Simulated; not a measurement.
# Cost against accuracy in the optics of ZnS, part 2 of 2

How far do the settings move the optical read-outs of ZnS? The cell comes from an older database entry, whose edges can differ from later determinations, mostly by under a per cent.

DFT, PBE, plane-wave PAW, default files, scalar-relativistic, independent-particle optical response without local fields.

So far. Step 5 (Functional r2SCAN): ε∞ goes from 6.30 to 5.63, the least direct gap goes from 2.11 to 2.66 eV, the onset goes from 2.14 to 2.70 eV and the main peak goes from 5.94 to 6.39 eV, at 1.6 times the base run's time. Step 6 (Functional LDA): ε∞ goes from 6.30 to 6.70, the least direct gap goes from 2.11 to 1.86 eV, the onset goes from 2.14 to 1.90 eV and the main peak goes from 5.94 to 5.76 eV, at about the same cost.

The database entry behind the starting cell differs from later determinations by our own check (about 0.1 % short), so it need not match the best structure at ambient conditions.

In doubt: masses and optical values from hybrid runs of this build are listed as unsure, which bears on optical spectra.

## Step 7: Functional PBEsol

The cell stays as it is, so only the potential changes with the functional.

This step: DFT, PBEsol, plane-wave PAW, default files, scalar-relativistic, independent-particle optical response without local fields.

input.yaml reads:

```yaml
crystal:
  lattice:
    - [0.0, 2.702, 2.702]
    - [2.702, 0.0, 2.702]
    - [2.702, 2.702, 0.0]
  atoms:
    - { symbol: Zn, position: [0.75, 0.75, 0.75] }
    - { symbol: S, position: [0.0, 0.0, 0.0] }
kpoints:
  mp_grid: { grid: [7, 7, 7] }
scf:
  occupations: { method: fixed }
hamiltonian:
  xc: pbesol
  pseudopotentials: { kind: paw }
output:
  optics:
    e_range: [0, 20]
    de: 0.05
    sigma: 0.1
    nscf_kmesh: { grid: [10, 10, 10] }
    bands: { spectra_wanted_up_to: 20 }
```

The run is started by

```
> dft run input.yaml --threads 4 --pin off --max-ram 8192MiB --backend cpu --events-out ev --progress --plain --runs-dir out
```

Numbers of over 12 decimals in the logs are rounded to 6 here.

Log:

```text
[...]
Crystal: 2 atoms, lattice volume = 39.454 Å³
Basis set: ecut = 420 eV, 749 PW (Γ)
Bands: 13, of which v1, the nominal top of the filled ones, is band 9 counted from 1 (8 counted from 0)
[...]
k-points: 20 of 343 (time reversal used)
[...]
SCF 1 converged in 8 iterations: F = -4167.432983 eV  dr2 = 4.99e-13
[...]
SCF converged after 8 iterations
Free energy (F): -4167.432983 eV
[...]
Fermi energy:    5.687308 eV
[...]
(head of the table of spectra)
# eps_inf(xx yy zz) = 6.531099 6.531099 6.531099
# eps_inf_bands = all
# eps_inf_summed_bands(xx yy zz) = 6.468812 6.468812 6.468812
# eps_inf_completed(xx yy zz) = 6.531099 6.531099 6.531099
# k_sum = mesh_cells
# eps2_relative_error = 0.0009
# eps_inf_relative_error = 0.0037
# f_sum_n_eff(xx yy zz) = 8.932977 8.932977 8.932977 of n_electrons = 18.000000
# f_sum_n_eff_momentum_only(xx yy zz) = 9.722973 9.722973 9.722973
# n_bands = 30
# n_bands_set_by = photon_energy
# valid_up_to_ev = 31.323432
# evaluated_top_ev = 47.500000
# all_electron_strengths = true
# band_completion = completed
# lanczos_steps = 8
# wanted_up_to_ev = 20.000000
# change_inside_cells = 0.0002 (estimated)
```

Elapsed: 6.4 s, on 4 threads of Arm Neoverse V2, shared host; peak memory 0.56 GiB; 24 s of CPU time.

Numbers from this step:

* electronic dielectric constant ε∞, mean over x, y and z (by symmetry where fewer were run): 6.531
* absorption onset, first axis (α over 10⁴ cm⁻¹, or the direct gap if that lies higher): 2.011 eV
* main peak of Im epsilon, first axis: 5.829 eV
* photocurrent from vertical transitions in a film 500 nm thick on a perfect mirror (two passes), AM1.5G, no front reflection, all carriers collected: 14.03 mA/cm²
* least direct gap on the mesh: 1.972 eV
* spectra valid up to: 31.32 eV
* electrons in the f-sum: 8.933

The Im ε has structure finer than the step of the table below, so its rows give means over 1 eV, whole bins alone (the curve runs from 0 to 20 eV). Peaks (eV: height): base run 6.0: 21.8, 7.4: 10.6; functional PBEsol 5.8: 22.1, 7.3: 10.6.

The runs together. The Im ε by photon energy; means over each step:

```
photon energy (eV)  base run  functional PBEsol
                 1         0                  0
                 2     0.233              0.372
                 3      1.24               1.39
                 4      4.00               4.58
                 5      5.55               5.72
                 6      13.1               13.7
                 7      7.84               8.03
                 8      7.35               7.01
                 9      3.81               3.60
                10      2.60               2.62
                11      2.10               1.99
                12      1.56               1.52
                13      1.12               1.10
                14     0.855              0.813
                15     0.552              0.540
                16     0.456              0.456
                17     0.440              0.431
                18     0.390              0.385
                19     0.432              0.432
```

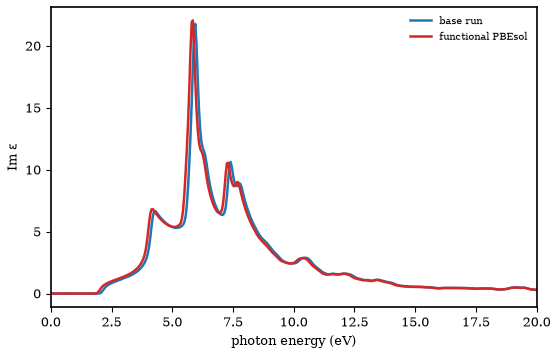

Im ε, plotted against photon energy.

ε∞ goes from 6.30 to 6.53, the least direct gap goes from 2.11 to 1.97 eV, the onset goes from 2.14 to 2.01 eV and the main peak goes from 5.94 to 5.83 eV, at about the same cost.

## Step 8: The ladder

Times are for 4 threads of Arm Neoverse V2, shared host. Results by setting:

```
no.                                                        run  electronic dielectric constant ε∞, mean over x, y and z (by symmetry where fewer were run)  least direct gap on the mesh (eV)     time  memory (GiB)
  1                                                   spectrum                                                                                       6.305                              2.109    6.3 s          0.56
  2  base functional on a coarse mesh, 7×7×7 (k not converged)                                                                                       6.415                              2.106    1.2 s          0.28
  3                             hybrid HSE06 (k not converged)                                                                                       4.900                              3.340  3.3 min          0.83
  4                                          functional r2SCAN                                                                                       5.631                              2.665     10 s          0.68
  5                                             functional LDA                                                                                       6.703                              1.857    6.3 s          0.56
  6                                          functional PBEsol                                                                                       6.531                              1.972    6.4 s          0.56
```

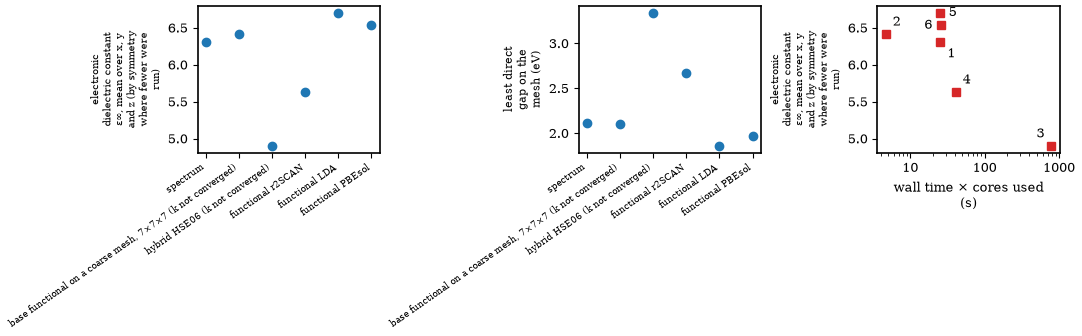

The series as plots; the last panel sets the first result against cost, with the runs numbered as in the table.

## Step 9: What came out

* electronic dielectric constant ε∞, mean over x, y and z (by symmetry where fewer were run) (independent particles): 6.30
* absorption onset, first axis (α over 10⁴ cm⁻¹, or the direct gap if that lies higher): 2.14 eV
* main peak of Im epsilon, first axis: 5.94 eV
* photocurrent from vertical transitions in a film 500 nm thick on a perfect mirror (two passes), AM1.5G, no front reflection, all carriers collected: 11.3 mA/cm²

ε∞ moves most in “hybrid HSE06, against base functional on a coarse mesh, 7×7×7” (-24 %), “functional r2SCAN” (-11 %) and “functional LDA” (+6 %). The absorption coefficient passes 10⁴ cm⁻¹ at 2.14 eV, inside the visible range. Across the runs of step 8 the electronic dielectric constant ε∞, mean over x, y and z (by symmetry where fewer were run) runs from 4.90 (hybrid HSE06 (k not converged)) to 6.70 (functional LDA), while the wall time spans a factor of 169. Excitons and phonon-assisted transitions are missing, and so are local fields; PBE gaps are as a rule too small, which pulls the onset down and ε∞ up. In the base run ε includes the program's bounded estimate of what the bands above those summed add.

[Logs are printed without paths, hosts, clocks, repeated set-up lines and the standing remarks that a program may print on its own settings, such as how far it seeks lower states.]

[Hosts, paths, dates, database ids (printed as entryN), source tags and the programs' standing remarks are cut or masked in the printed files.]
